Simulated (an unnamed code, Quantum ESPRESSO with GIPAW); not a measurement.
# Shieldings and field gradients in BPO4

What would the 11B NMR spectrum of BPO4 look like, and which site gives which line?

Method: DFT, PBEsol, plane-wave PAW (pslibrary 1.0.0 recipes), scalar-relativistic, GIPAW; a patched development version of the program, in Quantum ESPRESSO with GIPAW 8.0dev (patched build).

### 1. The structure

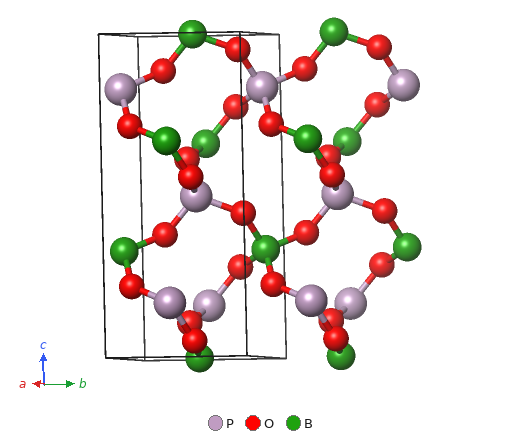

Start, viewed slightly off an axis; phosphorus pink, oxygen red, boron green. 1×2×1 cells are drawn. Some periodic images of atoms are drawn too.

The cell is an entry of the Crystallography Open Database; it need not be the form that is stable at ambient conditions.

This structure had its atoms relaxed beforehand (DFT, PBEsol, plane-wave PAW, default files (PAW set soft_2), scalar-relativistic, the unnamed code), starting from the database entry, since shieldings follow bond lengths closely.

### 2. Ground state

First the ground state. The response equations take the occupied wavefunctions as exact, so conv_thr is set much tighter than for an energy. No empty states are asked for: the response is solved without them. The mesh has a spacing of 0.41 Å⁻¹ at most. The PAW files were made with ld1.x from the pslibrary 1.0.0 recipes, with GIPAW reconstruction switched on.

Contents of scf.in:

```
&control
  calculation = 'scf'
  prefix = 'x'
  outdir = './tmp/'
  pseudo_dir = './'
/
&system
  ibrav = 0
  nat = 18
  ntyp = 3
  ecutwfc = 55
  ecutrho = 330
  nbnd = 48
/
&electrons
  conv_thr = 1.0d-10
  mixing_beta = 0.7
  electron_maxstep = 100
/
ATOMIC_SPECIES
  P 30.974 P.pbesol-n-kjpaw_psl.1.0.0-gipaw.UPF
  O 15.999 O.pbesol-n-kjpaw_psl.1.0.0-gipaw.UPF
  B 10.810 B.pbesol-n-kjpaw_psl.1.0.0-gipaw.UPF
CELL_PARAMETERS angstrom
  4.46050000 0.00000000 0.00000000
  -2.23025000 3.86290631 0.00000000
  0.00000000 0.00000000 9.90000000
ATOMIC_POSITIONS crystal
  P 0.53666622 0.53666622 0.50000000
  P -0.00000000 0.46333378 0.16666667
  P 0.46333378 0.00000000 0.83333333
  O 0.59537082 0.86919327 0.94995613
  O 0.13080673 0.72617755 0.28328946
  O 0.27382245 0.40462918 0.61662280
  O 0.86919327 0.59537082 0.05004387
  O 0.72617755 0.13080673 0.71671054
  O 0.40462918 0.27382245 0.38337720
  O 0.59699497 0.88301926 0.44448608
  O 0.11698074 0.71397571 0.77781942
  O 0.28602429 0.40300503 0.11115275
  O 0.88301926 0.59699497 0.55551392
  O 0.71397571 0.11698074 0.22218058
  O 0.40300503 0.28602429 0.88884725
  B 0.53600298 0.53600298 0.00000000
  B -0.00000000 0.46399702 0.66666667
  B 0.46399702 0.00000000 0.33333333
K_POINTS automatic
  4 4 2 0 0 0
```

The run is started by

```console
$ mpirun -np 8 pw.x -nk 8 -in scf.in > scf.out
```

Log:

```text
using ibrav=0 with symmetry is DISCOURAGED, use correct ibrav instead

     bravais-lattice index     =            0
     lattice parameter (alat)  =       8.4291  a.u.
     unit-cell volume          =    1151.1436 (a.u.)^3
     number of atoms/cell      =           18
     number of atomic types    =            3
     number of electrons       =        96.00
     number of Kohn-Sham states=           48
     kinetic-energy cutoff     =      55.0000  Ry
     charge density cutoff     =     330.0000  Ry
     scf convergence threshold =      1.0E-10
     mixing beta               =       0.7000
     number of iterations used =            8  plain     mixing
     Exchange-correlation= SLA-PW-PSX-PSC
                           (   1   4  10   8   0   0   0)
[...]
P                 5.00    30.97400     P ( 1.00)
     O                 6.00    15.99900     O ( 1.00)
     B                 3.00    10.81000     B ( 1.00)

      6 Sym. Ops. (no inversion) found ( 4 have fractional translation)
[...]
number of k points=     8
[...]
Dense  grid:   116635 G-vectors     FFT dimensions: (  50,  50, 120)

     Smooth grid:    63401 G-vectors     FFT dimensions: (  40,  40,  90)

     Check: negative core charge=   -0.000005

     Initial potential from superposition of free atoms

     starting charge      95.9987, renormalised to      96.0000
     Starting wfcs are   72 randomized atomic wfcs

     Self-consistent Calculation

     iteration #  1     ecut=    55.00 Ry     beta= 0.70
     Davidson diagonalization with overlap
     ethr =  1.00E-02,  avg # of iterations =  2.0

     total energy              =    -688.41601012 Ry
     estimated scf accuracy    <       4.68981198 Ry

     iteration #  2     ecut=    55.00 Ry     beta= 0.70
     Davidson diagonalization with overlap
     ethr =  4.89E-03,  avg # of iterations =  6.6

     total energy              =    -691.48939955 Ry
     estimated scf accuracy    <       2.12102027 Ry

     iteration #  3     ecut=    55.00 Ry     beta= 0.70
     Davidson diagonalization with overlap
     ethr =  2.21E-03,  avg # of iterations =  2.2

     total energy              =    -691.39911521 Ry
     estimated scf accuracy    <       0.60269591 Ry

[...]
total energy              =    -691.93756787 Ry
[...]
iteration # 40     ecut=    55.00 Ry     beta= 0.70
     Davidson diagonalization with overlap
     ethr =  6.33E-13,  avg # of iterations =  1.6

     total energy              =    -691.93756787 Ry
     estimated scf accuracy    <          1.2E-09 Ry

     iteration # 41     ecut=    55.00 Ry     beta= 0.70
     Davidson diagonalization with overlap
     ethr =  6.33E-13,  avg # of iterations =  6.4

     End of self-consistent calculation
     [one-electron energies left out]

!    total energy              =    -691.93756787 Ry
     total all-electron energy =     -3999.147773 Ry
     estimated scf accuracy    <          6.2E-12 Ry

     The total energy is the sum of the following terms:
     one-electron contribution =    -146.07507974 Ry
     hartree contribution      =     132.06351460 Ry
     xc contribution           =    -112.17605239 Ry
     ewald contribution        =    -318.33253216 Ry
     one-center paw contrib.   =    -247.41741818 Ry

     convergence has been achieved in  41 iterations
[...]
JOB DONE.
```

It took 82 s on 8 MPI ranks of Arm Neoverse V2, shared host; peak memory 1.5 GiB; 11 min of CPU time.

It converged in 41 cycles to an estimated accuracy of 6e-12 Ry, on 8 irreducible k-points.

### 3. GIPAW: job nmr

The job finds the current that a weak uniform field induces (applied as a long wave, q_gipaw) and the field that this current makes at each nucleus. On atoms with p or d valence electrons much of the paramagnetic part arises close to the nucleus, where the PAW partial waves rebuild the true states. pawproj makes the reconstruction use the PAW data sets' own projectors.

Contents of nmr.in:

```
&inputgipaw
  job = 'nmr'
  prefix = 'x'
  tmp_dir = './tmp/'
  restart_mode = 'from_scratch'
  verbosity = 'low'
  q_gipaw = 0.01
  spline_ps = .true.
  conv_threshold = 1.0d-14
  use_nmr_macroscopic_shape = .false.
  pawproj(1) = .true.
  pawproj(2) = .true.
  pawproj(3) = .true.
/
```

The run is started by

```console
$ mpirun -np 8 gipaw.x -in nmr.in > nmr.out
```

Log:

```text
[banner, memory and clock lines left out]
[a note of our patched build left out]

     Parallelizing q-star over 1 images

     IMPORTANT: XC functional enforced from input :
     Exchange-correlation= PBESOL
                           (   1   4  10   8   0   0   0)
     Any further DFT definition will be discarded
     Please, verify this is what you really want

     Check: negative core charge=   -0.000005
[...]
WARNING: some symmetry operations do not permute x, y and z, so the susceptibility and the shape term are
     wrong: all shieldings move alike (in wurtzite BN nosym gave 13 and 6 ppm more at 3 and 6 points an axis).
     Run pw.x with nosym, and raise the mesh until the susceptibility stays

     alpha_pv=     43.1472 eV

     spline_ps is .false., expect some extrapolation errors

     q-space interpolation up to    66.00 Rydberg

     GIPAW job: nmr
     NMR macroscopic correction: no
[...]
Computing the magnetic susceptibility     isolve=0    ethr=  0.1000E-13
     Starting from scratch
     k-point #    1 of     8      pool #  1    cpu time:       0.9
[...]
End of magnetic susceptibility calculation

     f-sum rule (1st term):
           -90.6399          0.0000          0.0000
             0.0000        -90.6399          0.0000
             0.0000         -0.0000        -90.6454

     f-sum rule (2nd term):
            -2.1816          0.0000          0.0000
             0.0000         -2.1816          0.0000
             0.0000         -0.0000         -2.1757

     f-sum rule (should be   -92.8158):
           -92.8215          0.0000          0.0000
             0.0000        -92.8215          0.0000
             0.0000         -0.0000        -92.8211

[... susceptibilities left out ...]
     Contributions to the NMR chemical shifts: -------------------------------

     Macroscopic shape contribution in ppm:                    0.00
             0.0000          0.0000          0.0000
             0.0000          0.0000          0.0000
             0.0000          0.0000          0.0000

     Core contribution in ppm:

     Atom  1  P   pos: (  0.268333  0.464767  1.109741)  core sigma:         907.87
     Atom  2  P   pos: ( -0.231667  0.401259  0.369914)  core sigma:         907.87
     Atom  3  P   pos: (  0.463334  0.000000  1.849568)  core sigma:         907.87
     Atom  4  O   pos: (  0.160774  0.752743  2.108411)  core sigma:         270.50
     Atom  5  O   pos: ( -0.232282  0.628888  0.628756)  core sigma:         270.50
     Atom  6  O   pos: (  0.071508  0.350419  1.368583)  core sigma:         270.50
     Atom  7  O   pos: (  0.571508  0.515606  0.111071)  core sigma:         270.50
     Atom  8  O   pos: (  0.660774  0.113282  1.590726)  core sigma:         270.50
     Atom  9  O   pos: (  0.267718  0.237137  0.850899)  core sigma:         270.50
     Atom 10  O   pos: (  0.155485  0.764717  0.986529)  core sigma:         270.50
     Atom 11  O   pos: ( -0.240007  0.618321  1.726356)  core sigma:         270.50
     Atom 12  O   pos: (  0.084522  0.349013  0.246702)  core sigma:         270.50
     Atom 13  O   pos: (  0.584522  0.517013  1.232953)  core sigma:         270.50
     Atom 14  O   pos: (  0.655485  0.101308  0.493126)  core sigma:         270.50
     Atom 15  O   pos: (  0.259993  0.247704  1.972781)  core sigma:         270.50
     Atom 16  B   pos: (  0.268001  0.464192  0.000000)  core sigma:         164.77
     Atom 17  B   pos: ( -0.231999  0.401833  1.479655)  core sigma:         164.77
     Atom 18  B   pos: (  0.463997  0.000000  0.739827)  core sigma:         164.77

     Bare contribution in ppm:

     Atom  1  P   pos: (  0.268333  0.464767  1.109741)  bare sigma:         -41.56
[...]
Atom  2  P   pos: ( -0.231667  0.401259  0.369914)  bare sigma:         -41.56
[...]
Atom  3  P   pos: (  0.463334  0.000000  1.849568)  bare sigma:         -41.56
[...]
Atom  4  O   pos: (  0.160774  0.752743  2.108411)  bare sigma:          41.82
[...]
Atom  5  O   pos: ( -0.232282  0.628888  0.628756)  bare sigma:          41.82
[...]
Atom  6  O   pos: (  0.071508  0.350419  1.368583)  bare sigma:          41.82
[...]
Atom  7  O   pos: (  0.571508  0.515606  0.111071)  bare sigma:          41.82
[...]
Atom  8  O   pos: (  0.660774  0.113282  1.590726)  bare sigma:          41.82
[...]
Atom  9  O   pos: (  0.267718  0.237137  0.850899)  bare sigma:          41.82
[...]
Atom 10  O   pos: (  0.155485  0.764717  0.986529)  bare sigma:          43.58
[...]
Atom 11  O   pos: ( -0.240007  0.618321  1.726356)  bare sigma:          43.58
[...]
Atom 12  O   pos: (  0.084522  0.349013  0.246702)  bare sigma:          43.58
[...]
Atom 13  O   pos: (  0.584522  0.517013  1.232953)  bare sigma:          43.58
[...]
Atom 14  O   pos: (  0.655485  0.101308  0.493126)  bare sigma:          43.58
[...]
Atom 15  O   pos: (  0.259993  0.247704  1.972781)  bare sigma:          43.58
[...]
Atom  7  O   pos: (  0.571508  0.515606  0.111071)  para_oo sigma:          -2.96
[...]
Atom  8  O   pos: (  0.660774  0.113282  1.590726)  para_oo sigma:          -2.96
[...]
Atom  9  O   pos: (  0.267718  0.237137  0.850899)  para_oo sigma:          -2.96
[...]
Atom 10  O   pos: (  0.155485  0.764717  0.986529)  para_oo sigma:          -3.09
[...]
Atom 11  O   pos: ( -0.240007  0.618321  1.726356)  para_oo sigma:          -3.09
[...]
Atom 12  O   pos: (  0.084522  0.349013  0.246702)  para_oo sigma:          -3.09
[...]
Atom 13  O   pos: (  0.584522  0.517013  1.232953)  para_oo sigma:          -3.09
[...]
Atom 14  O   pos: (  0.655485  0.101308  0.493126)  para_oo sigma:          -3.09
[...]
Atom 15  O   pos: (  0.259993  0.247704  1.972781)  para_oo sigma:          -3.09
[...]
Atom 16  B   pos: (  0.268001  0.464192  0.000000)  para_oo sigma:          -0.15
[...]
Atom 17  B   pos: ( -0.231999  0.401833  1.479655)  para_oo sigma:          -0.15
[...]
Atom 18  B   pos: (  0.463997  0.000000  0.739827)  para_oo sigma:          -0.15
[...]
Paramagnetic US L_R Q_R contribution in ppm:

     Atom  1  P   pos: (  0.268333  0.464767  1.109741)  para_lq sigma:          24.86
[...]
Atom  2  P   pos: ( -0.231667  0.401259  0.369914)  para_lq sigma:          24.86
[...]
Atom  3  P   pos: (  0.463334  0.000000  1.849568)  para_lq sigma:          24.86
[...]
Atom  4  O   pos: (  0.160774  0.752743  2.108411)  para_lq sigma:        -202.52
[...]
Atom  5  O   pos: ( -0.232282  0.628888  0.628756)  para_lq sigma:        -202.52
[...]
Atom  6  O   pos: (  0.071508  0.350419  1.368583)  para_lq sigma:        -202.52
[...]
Atom  7  O   pos: (  0.571508  0.515606  0.111071)  para_lq sigma:        -202.52
[...]
Atom  8  O   pos: (  0.660774  0.113282  1.590726)  para_lq sigma:        -202.52
[...]
Atom  9  O   pos: (  0.267718  0.237137  0.850899)  para_lq sigma:        -202.52
[...]
Atom 10  O   pos: (  0.155485  0.764717  0.986529)  para_lq sigma:        -202.17
[...]
Atom 11  O   pos: ( -0.240007  0.618321  1.726356)  para_lq sigma:        -202.17
[...]
Atom 12  O   pos: (  0.084522  0.349013  0.246702)  para_lq sigma:        -202.17
[...]
Atom 13  O   pos: (  0.584522  0.517013  1.232953)  para_lq sigma:        -202.17
[...]
Atom 14  O   pos: (  0.655485  0.101308  0.493126)  para_lq sigma:        -202.17
[...]
Atom 15  O   pos: (  0.259993  0.247704  1.972781)  para_lq sigma:        -202.17
[...]
Atom 16  B   pos: (  0.268001  0.464192  0.000000)  para_lq sigma:          -3.22
[...]
Atom 17  B   pos: ( -0.231999  0.401833  1.479655)  para_lq sigma:          -3.22
[...]
Atom 18  B   pos: (  0.463997  0.000000  0.739827)  para_lq sigma:          -3.22
[...]
Total NMR chemical shifts in ppm: ---------------------------------------
     (adopting the Simpson convention for anisotropy and asymmetry)-----------

     Atom  1  P   pos: (  0.268333  0.464767  1.109741)  Total sigma:         316.28
           315.7251          8.1983        -19.4964
             8.1983        325.1917         11.2563
            27.3026        -15.7632        307.9251

     P       1    anisotropy:     20.47    eta:    0.6978
[...]
Atom  2  P   pos: ( -0.231667  0.401259  0.369914)  Total sigma:         316.28
[... its tensor is left out ...]
     Atom  3  P   pos: (  0.463334  0.000000  1.849568)  Total sigma:         316.28
[... its tensor is left out ...]
     Atom  4  O   pos: (  0.160774  0.752743  2.108411)  Total sigma:         154.64
           151.1297        -15.3243         20.9660
            -8.5729        137.9561        -12.5190
            23.5559        -16.6466        174.8304

     O       4    anisotropy:     59.61    eta:    0.1989
[...]
Atom  5  O   pos: ( -0.232282  0.628888  0.628756)  Total sigma:         154.64
[... its tensor is left out ...]
     Atom  6  O   pos: (  0.071508  0.350419  1.368583)  Total sigma:         154.64
[... its tensor is left out ...]
     Atom  7  O   pos: (  0.571508  0.515606  0.111071)  Total sigma:         154.64
[... its tensor is left out ...]
     Atom  8  O   pos: (  0.660774  0.113282  1.590726)  Total sigma:         154.64
[... its tensor is left out ...]
     Atom  9  O   pos: (  0.267718  0.237137  0.850899)  Total sigma:         154.64
[... its tensor is left out ...]
     Atom 10  O   pos: (  0.155485  0.764717  0.986529)  Total sigma:         160.40
           139.7792        -16.0954          3.0797
           -16.0806        190.3684        -22.1259
             3.7997        -17.7750        151.0562

     O      10    anisotropy:     63.71    eta:    0.2165
[...]
Atom 11  O   pos: ( -0.240007  0.618321  1.726356)  Total sigma:         160.40
[... its tensor is left out ...]
     Atom 12  O   pos: (  0.084522  0.349013  0.246702)  Total sigma:         160.40
[... its tensor is left out ...]
     Atom 13  O   pos: (  0.584522  0.517013  1.232953)  Total sigma:         160.40
[... its tensor is left out ...]
     Atom 14  O   pos: (  0.655485  0.101308  0.493126)  Total sigma:         160.40
[... its tensor is left out ...]
     Atom 15  O   pos: (  0.259993  0.247704  1.972781)  Total sigma:         160.40
[... its tensor is left out ...]
     Atom 16  B   pos: (  0.268001  0.464192  0.000000)  Total sigma:          90.36
            90.7562          0.2222         -3.0738
             0.2222         91.0128          1.7747
             2.4965         -1.4413         89.3164

     B      16    anisotropy:     -1.69    eta:    0.3851
[...]
Atom 17  B   pos: ( -0.231999  0.401833  1.479655)  Total sigma:          90.36
[... its tensor is left out ...]
     Atom 18  B   pos: (  0.463997  0.000000  0.739827)  Total sigma:          90.36
[... its tensor is left out ...]
```

Run time: 6.2 min. Hardware: 8 MPI ranks; peak memory 1 GiB.

The f-sum rule is met to 0.0057 of 92.8 (0.006 %). Converged shieldings require that this miss be small, but a small miss does not prove them. gipaw.x warns that with these symmetry operations the susceptibility and the shape term are unreliable; the other terms are not touched.

From the symmetric part of each tensor, with principal values σ11 ≤ σ22 ≤ σ33: σ_iso is their mean, the span is σ33 − σ11 and the skew 3(σ_iso − σ22)/span. (gipaw.x prints an anisotropy in another convention.)

```
site  atom no.  atoms in cell  σ_iso (ppm)  span (ppm)   skew
   P         1              3        316.3        25.2   0.25
O(1)         4              6        154.6        63.6   0.75
O(2)        10              6        160.4        68.3   0.73
   B        16              3         90.4         1.9  -0.54
```

The macroscopic shape term is switched off. For a spherical sample the valence susceptibility of this run would add about 9 ppm to every site, a rough estimate, since the susceptibility converges slowly and lacks part of the PAW terms, above all in hexagonal and trigonal cells. Differences within the crystal don't depend on it, but shieldings of different compounds can't be compared to better than a few ppm without it.

In this run the largest span is that of O(2) (site symmetry 1), with principal values 134.6, 143.8 and 202.9 ppm.

How the isotropic values are made up (ppm). The core part is that of the free atom's core; bare is the current of the smooth valence states; the last two are what the PAW spheres add to the diamagnetic and the paramagnetic current:

```
site   core   bare  reconstruction, dia  reconstruction, para
   P  907.9  -41.6                 -1.9                -548.1
O(1)  270.5   41.8                 18.5                -176.1
O(2)  270.5   43.6                 18.5                -172.1
   B  164.8  -45.2                  2.9                 -32.1
```

(Part 1 of 2 ends here.)

[Banner, clock, file and message-heading lines were taken out of the pw.x and gipaw.x logs.]

[Logs are printed without paths, hosts, clocks, repeated set-up lines and the standing remarks that a program may print on its own settings, such as how far it seeks lower states.]

[Hosts, paths, dates, database ids (printed as entryN), source tags and the programs' standing remarks are cut or masked in the printed files.]

[Where no reference line passes its bar on scatter, no shift is given, so a measured shift of this compound may stand uncompared.]
